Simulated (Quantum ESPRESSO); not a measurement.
## EuNbNO2 with and without spin polarisation

Does EuNbNO2 keep a moment from a parallel start?

Program: Quantum ESPRESSO 7.5. Level of theory: PBE with U = 6 eV on Eu f (atomic projectors); plane waves with SSSP 1.3 efficiency PBE potentials, no spin-orbit coupling. Results are calculated unless marked as measured.

**1. The starting structure**

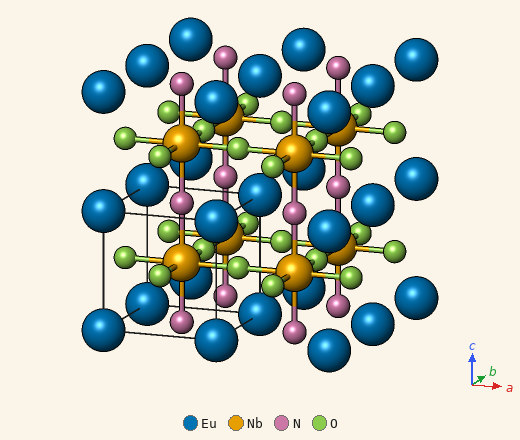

The cell as given, slightly off an axis (europium blue, niobium orange, nitrogen pink, oxygen green). 2×2×2 cells are drawn. Some periodic images of atoms are drawn too.

The cell comes from Materials Project 2023-11-01, a database of computed structures, and need not be the stable phase.

**2. Run 1 (ferro +)**

The signs are those of the starting moments on the seeded atoms, the atoms that are given a moment.

ASE passes magmoms on as starting_magnetization. pw.x reads values of 1 or more as Bohr magnetons; where all are smaller, it reads them as fractions of the valence charge.

Contents of pw.py:

```python
from ase import Atoms
from ase.calculators.espresso import Espresso, EspressoProfile

atoms = Atoms(['Eu', 'Nb', 'N', 'O', 'O'],
    cell=[[4.054276, 0.0, 0.0],
         [0.0, 4.054276, 0.0],
         [0.0, 0.0, 4.105144]],
    scaled_positions=[[0.0, 0.0, 0.0],
         [0.5, 0.5, 0.5],
         [0.5, 0.5, 0.0],
         [0.5, 0.0, 0.5],
         [0.0, 0.5, 0.5]],
    pbc=True,
    magmoms=[7.0, 0.0, 0.0, 0.0, 0.0])
input_data = {
    'control': {'calculation': 'scf', 'prefix': 'pwscf', 'outdir': './tmp', 'disk_io': 'nowf'},
    'system': {'ecutwfc': 60.0, 'ecutrho': 480.0, 'nbnd': 36, 'occupations': 'smearing', 'smearing': 'fd', 'degauss': 0.00999582, 'nspin': 2},
    'electrons': {'conv_thr': 1e-08, 'electron_maxstep': 150, 'mixing_beta': 0.3},
}
atoms.calc = Espresso(
    profile=EspressoProfile(command='mpirun -n 2 pw.x -nk 2', pseudo_dir='pseudo'),
    pseudopotentials={'Eu': 'Eu.paw.z_17.atompaw.wentzcovitch.v1.2.upf', 'Nb': 'Nb.pbe-spn-kjpaw_psl.0.3.0.UPF', 'N': 'N.pbe-n-radius_5.UPF', 'O': 'O.pbe-n-kjpaw_psl.0.1.UPF'},
    input_data=input_data,
    kpts=(6, 6, 6),
    koffset=(0, 0, 0),
    additional_cards=['HUBBARD {atomic}', 'U Eu-4f 6.0000'])
energy = atoms.get_potential_energy(force_consistent=True)
print(f'free energy: {energy:.6f} eV')
print('site moments (muB):', atoms.get_magnetic_moments().round(3))
```

Contents of espresso.pwi:

```
&CONTROL
   calculation      = 'scf'
   outdir           = './tmp'
   prefix           = 'pwscf'
   disk_io          = 'nowf'
   pseudo_dir       = 'pseudo'
/
&SYSTEM
   nbnd             = 36
   ecutwfc          = 60.0
   ecutrho          = 480.0
   occupations      = 'smearing'
   degauss          = 0.00999582
   smearing         = 'fd'
   nspin            = 2
   starting_magnetization(1) = 7.0
   starting_magnetization(2) = 0.0
   starting_magnetization(3) = 0.0
   starting_magnetization(4) = 0.0
   ntyp             = 4
   nat              = 5
   ibrav            = 0
/
&ELECTRONS
   electron_maxstep = 150
   conv_thr         = 1e-08
   mixing_beta      = 0.3
/
&IONS
/
&CELL
/
&FCP
/
&RISM
/
ATOMIC_SPECIES
Eu  151.964 Eu.paw.z_17.atompaw.wentzcovitch.v1.2.upf
Nb  92.90637 Nb.pbe-spn-kjpaw_psl.0.3.0.UPF
N  14.007 N.pbe-n-radius_5.UPF
O  15.999 O.pbe-n-kjpaw_psl.0.1.UPF

K_POINTS automatic
6 6 6  0 0 0

CELL_PARAMETERS angstrom
4.05427600000000 0.00000000000000 0.00000000000000
0.00000000000000 4.05427600000000 0.00000000000000
0.00000000000000 0.00000000000000 4.10514400000000

ATOMIC_POSITIONS angstrom
Eu  0.0000000000 0.0000000000 0.0000000000  
Nb  2.0271380000 2.0271380000 2.0525720000  
N  2.0271380000 2.0271380000 0.0000000000  
O  2.0271380000 0.0000000000 2.0525720000  
O  0.0000000000 2.0271380000 2.0525720000  

HUBBARD {atomic}
U Eu-4f 6.0000
```

Run with:

```console
OMP_NUM_THREADS=1 python3 pw.py > pw.log
```

The log of the run:

```text
AssertionError: ((2, 0), 40)
(pw.x finished, but the reader of ASE stopped at the Hubbard occupations in its output; the numbers below come from pw.x itself.)

--- espresso.pwo ---
Program PWSCF v.7.5 starts

Warning: card &CELL ignored
Warning: card &FCP ignored
Warning: card &RISM ignored

     file Eu.paw.z_17.atompaw.wentzcovitch.v1.2.upf: wavefunction(s)  6S 0P 5D 0D 4F 0F renormalized
     file Nb.pbe-spn-kjpaw_psl.0.3.0.UPF: wavefunction(s)  4S 4P renormalized
     file O.pbe-n-kjpaw_psl.0.1.UPF: wavefunction(s)  2P renormalized
     Message from routine setup:
     using ibrav=0 with symmetry is DISCOURAGED, use correct ibrav instead

     K-points division:     npool     =       2
     Subspace diagonalization in iterative solution of the eigenvalue problem:

     G-vector sticks info
     --------------------
     sticks:   dense  smooth     PW     G-vecs:    dense   smooth      PW
     Sum        2241    1117    341                80927    28547    4665

     Using Slab Decomposition

     bravais-lattice index     =            0
     lattice parameter (alat)  =       7.6615  a.u.
     unit-cell volume          =     455.3566 (a.u.)^3
     number of atoms/cell      =            5
     number of atomic types    =            4
     number of electrons       =        47.00
     number of Kohn-Sham states=           36
     kinetic-energy cutoff     =      60.0000  Ry
     charge density cutoff     =     480.0000  Ry
     scf convergence threshold =      1.0E-08
     mixing beta               =       0.3000
     number of iterations used =            8  plain     mixing
     Exchange-correlation= SLA  PW   PBX  PBC
                           (   1   4   3   4   0   0   0)
     Hubbard projectors: atomic
     Hubbard parameters of DFT+U (Dudarev formulation) in eV:
     U(Eu-4f) =  6.0000

     Internal variables: lda_plus_u =T, lda_plus_u_kind = 0

     Internal variables: orbital_resolved =F, hub_pot_fix =F, apply_U = F

     celldm(1)=   7.661471  celldm(2)=   0.000000  celldm(3)=   0.000000
     celldm(4)=   0.000000  celldm(5)=   0.000000  celldm(6)=   0.000000

     crystal axes: (cart. coord. in units of alat)
               a(1) = (   1.000000   0.000000   0.000000 )
               a(2) = (   0.000000   1.000000   0.000000 )
               a(3) = (   0.000000   0.000000   1.012547 )

     reciprocal axes: (cart. coord. in units 2 pi/alat)
               b(1) = (  1.000000  0.000000  0.000000 )
               b(2) = (  0.000000  1.000000  0.000000 )
               b(3) = (  0.000000  0.000000  0.987609 )

     PseudoPot. # 1 for Eu read from file:
     Eu.paw.z_17.atompaw.wentzcovitch.v1.2.upf
     Pseudo is Projector augmented-wave + core cor, Zval = 17.0
     Generated using ATOMPAW code
     Shape of augmentation charge: BESSEL
     Using radial grid of 1109 points,  8 beta functions with:
                l(1) =   0
                l(2) =   0
                l(3) =   1
                l(4) =   1
                l(5) =   2
                l(6) =   2
                l(7) =   3
                l(8) =   3
     Q(r) pseudized with 0 coefficients

     PseudoPot. # 2 for Nb read from file:
     Nb.pbe-spn-kjpaw_psl.0.3.0.UPF
     Pseudo is Projector augmented-wave + core cor, Zval = 13.0
     Generated using "atomic" code by A. Dal Corso  v.5.0.99 svn rev. 10869
     Shape of augmentation charge: PSQ
     Using radial grid of 1227 points,  6 beta functions with:
                l(1) =   0
                l(2) =   0
                l(3) =   1
                l(4) =   1
                l(5) =   2
                l(6) =   2
     Q(r) pseudized with 0 coefficients

     PseudoPot. # 3 for N  read from file:
     N.pbe-n-radius_5.UPF
     Pseudo is Ultrasoft + core correction, Zval =  5.0
     Generated using "atomic" code by A. Dal Corso  v.5.1
     Using radial grid of 1085 points,  4 beta functions with:
                l(1) =   0
                l(2) =   0
                l(3) =   1
                l(4) =   1
     Q(r) pseudized with 0 coefficients

     PseudoPot. # 4 for O  read from file:
     O.pbe-n-kjpaw_psl.0.1.UPF
     Pseudo is Projector augmented-wave + core cor, Zval =  6.0
     Generated using "atomic" code by A. Dal Corso  v.5.0.99 svn rev. 10869
     Shape of augmentation charge: BESSEL
     Using radial grid of 1095 points,  4 beta functions with:
                l(1) =   0
                l(2) =   0
                l(3) =   1
                l(4) =   1
     Q(r) pseudized with 0 coefficients

     atomic species   valence    mass     pseudopotential
     Eu               17.00   151.96400     Eu( 1.00)
     Nb               13.00    92.90637     Nb( 1.00)
     N                 5.00    14.00700     N ( 1.00)
     O                 6.00    15.99900     O ( 1.00)

     Starting magnetic structure
     atomic species   magnetization
     Eu              0.412
     Nb              0.000
     N               0.000
     O               0.000

     16 Sym. Ops., with inversion, found

   Cartesian axes

     site n.     atom                  positions (alat units)
         1        Eu     tau(   1) = (   0.0000000   0.0000000   0.0000000  )
         2        Nb     tau(   2) = (   0.5000000   0.5000000   0.5062734  )
         3        N      tau(   3) = (   0.5000000   0.5000000   0.0000000  )
         4        O      tau(   4) = (   0.5000000   0.0000000   0.5062734  )
         5        O      tau(   5) = (   0.0000000   0.5000000   0.5062734  )

     number of k points=    40  Fermi-Dirac smearing, width (Ry)=  0.0100
                       cart. coord. in units 2pi/alat
        k(    1) = (   0.0000000   0.0000000   0.0000000), wk =   0.0046296
        k(    2) = (   0.0000000   0.0000000   0.1646015), wk =   0.0092593
        k(    3) = (   0.0000000   0.0000000   0.3292029), wk =   0.0092593
        k(    4) = (   0.0000000   0.0000000  -0.4938044), wk =   0.0046296
        k(    5) = (   0.0000000   0.1666667   0.0000000), wk =   0.0185185
        [... 35 further k-points ...]

     Dense  grid:    80927 G-vectors     FFT dimensions: (  54,  54,  60)

     Smooth grid:    28547 G-vectors     FFT dimensions: (  40,  40,  40)

     Check: negative core charge=   -0.000002
     Generating pointlists ...
     new r_m :   0.2917 (alat units)  2.2347 (a.u.) for type    1
     new r_m :   0.2063 (alat units)  1.5802 (a.u.) for type    2
     new r_m :   0.2088 (alat units)  1.6000 (a.u.) for type    3
     new r_m :   0.2063 (alat units)  1.5802 (a.u.) for type    4

     Initial potential from superposition of free atoms

     starting charge      46.9931, renormalised to      47.0000

     STARTING HUBBARD OCCUPATIONS:

     =================== HUBBARD OCCUPATIONS ===================
     ------------------------ ATOM    1 ------------------------
     Tr[ns(  1)] (up, down, total) =   6.00000  0.00000  6.00000
     Atomic magnetic moment for atom   1 =   6.00000
     [... lines left out ...]
     Number of occupied Hubbard levels =    6.0000

     Atomic wfc used for Hubbard projectors are NOT orthogonalized

     Starting wfcs are   54 randomized atomic wfcs
     Checking if some PAW data can be deallocated...

     Self-consistent Calculation

     iteration #  1     ecut=    60.00 Ry     beta= 0.30
     Davidson diagonalization with overlap
     ethr =  1.00E-02,  avg # of iterations =  2.0

     =================== HUBBARD OCCUPATIONS ===================
     ------------------------ ATOM    1 ------------------------
     Tr[ns(  1)] (up, down, total) =   7.00081  0.01728  7.01809
     Atomic magnetic moment for atom   1 =   6.98353
     [... lines left out ...]
     Number of occupied Hubbard levels =    7.0181

     total energy              =   -1080.21546374 Ry
     estimated scf accuracy    <       2.83710704 Ry

     total magnetization       =     7.00 Bohr mag/cell
     absolute magnetization    =     7.22 Bohr mag/cell

     iteration #  2     ecut=    60.00 Ry     beta= 0.30
     Davidson diagonalization with overlap
     ethr =  6.04E-03,  avg # of iterations =  2.5

     total energy              =   -1080.71499992 Ry
     estimated scf accuracy    <       0.17425552 Ry

     total magnetization       =     6.99 Bohr mag/cell
     absolute magnetization    =     7.25 Bohr mag/cell

     iteration #  3     ecut=    60.00 Ry     beta= 0.30
     Davidson diagonalization with overlap
     ethr =  3.71E-04,  avg # of iterations =  7.7

     total energy              =   -1080.77227419 Ry
     estimated scf accuracy    <       0.09151607 Ry

     total magnetization       =     6.83 Bohr mag/cell
     absolute magnetization    =     7.04 Bohr mag/cell

     [... further iterations left out ...]

     iteration # 12     ecut=    60.00 Ry     beta= 0.30
     Davidson diagonalization with overlap
     ethr =  5.95E-10,  avg # of iterations =  3.8

     total energy              =   -1080.81508693 Ry
     estimated scf accuracy    <       0.00000026 Ry

     total magnetization       =     6.92 Bohr mag/cell
     absolute magnetization    =     7.08 Bohr mag/cell

     iteration # 13     ecut=    60.00 Ry     beta= 0.30
     Davidson diagonalization with overlap
     ethr =  5.46E-10,  avg # of iterations =  2.0

     total energy              =   -1080.81508701 Ry
     estimated scf accuracy    <       0.00000001 Ry

     total magnetization       =     6.92 Bohr mag/cell
     absolute magnetization    =     7.08 Bohr mag/cell

     iteration # 14     ecut=    60.00 Ry     beta= 0.30
     Davidson diagonalization with overlap
     ethr =  3.05E-11,  avg # of iterations =  4.6

     total energy              =   -1080.81508701 Ry
     estimated scf accuracy    <       0.00000003 Ry

     total magnetization       =     6.92 Bohr mag/cell
     absolute magnetization    =     7.08 Bohr mag/cell

     iteration # 15     ecut=    60.00 Ry     beta= 0.30
     Davidson diagonalization with overlap
     ethr =  3.05E-11,  avg # of iterations =  2.8

     Magnetic moment per site  (integrated on atomic sphere of radius R)
     atom   1 (R=0.292)  charge= 14.4379  magn=  6.7953
     atom   2 (R=0.206)  charge=  8.1878  magn=  0.0136
     atom   3 (R=0.209)  charge=  4.4212  magn= -0.0450
     atom   4 (R=0.206)  charge=  5.5916  magn= -0.0147
     atom   5 (R=0.206)  charge=  5.5916  magn= -0.0147

     End of self-consistent calculation

     =================== HUBBARD OCCUPATIONS ===================
     ------------------------ ATOM    1 ------------------------
     Tr[ns(  1)] (up, down, total) =   6.89415  0.01905  6.91320
     Atomic magnetic moment for atom   1 =   6.87510
     [... lines left out ...]
     Number of occupied Hubbard levels =    6.9132

     [... lines left out ...]
     the Fermi energy is    13.1545 ev

!    total energy              =   -1080.81508701 Ry
     estimated scf accuracy    <          5.5E-10 Ry
     smearing contrib. (-TS)   =      -0.00411894 Ry
     internal energy E=F+TS    =   -1080.81096807 Ry

     The total energy is F=E-TS. E is the sum of the following terms:
     one-electron contribution =     -93.48004088 Ry
     hartree contribution      =      82.04399107 Ry
     xc contribution           =     -70.68518525 Ry
     ewald contribution        =    -314.51061587 Ry
     Hubbard energy            =       0.02700851 Ry
     one-center paw contrib.   =    -684.20612565 Ry

     total magnetization       =     6.92 Bohr mag/cell
     absolute magnetization    =     7.08 Bohr mag/cell

     convergence has been achieved in  15 iterations

=------------------------------------------------------------------------------=
   JOB DONE.
=------------------------------------------------------------------------------=
```

Wall time 2.2 min (2 MPI ranks of Intel Xeon Platinum 8488C (Sapphire Rapids), shared host); peak memory 1.3 GiB.

Spin moment in the atom's sphere by atom:

```tsv
atom	spin moment in the atom's sphere (μB)
Eu1	6.80
Nb2	0.01
N3	-0.04
O4	-0.01
O5	-0.01
```

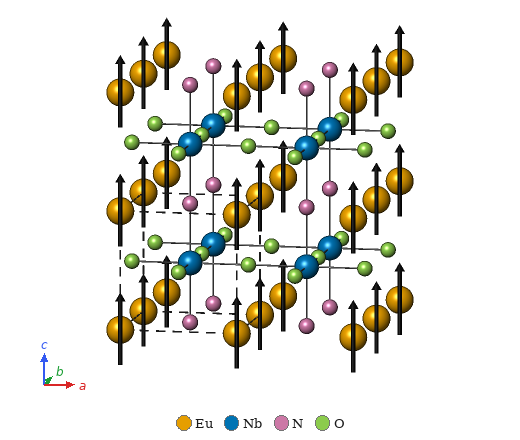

Spin moment in the atom's sphere as arrows, the longest 6.80 μB. Up and down stand for the sign. Arrows give size and sign along the axis of quantisation, drawn up and down the page. 2×2×2 cells are drawn. Some periodic images of atoms are drawn too.

Read from the output:

```yaml
smearing_term_ts: 0.05604 eV
magnetization: 6.924 μB
absolute_magnetization: 7.08 μB
final_state: ferromagnetic
```

(Part 1 of 2 ends here.)

[Logs and program files are shortened in this print: banners, set-up blocks, solver, clock and traceback lines can be left out without a mark of their own.]

[Logs are printed without paths, hosts, clocks, repeated set-up lines and the standing remarks that a program may print on its own settings, such as how far it seeks lower states.]

[Hosts, paths, dates, database ids (printed as entryN), source tags and the programs' standing remarks are cut or masked in the printed files.]

[Where a cell is said to come from a database of computed structures, the database is the Materials Project.]
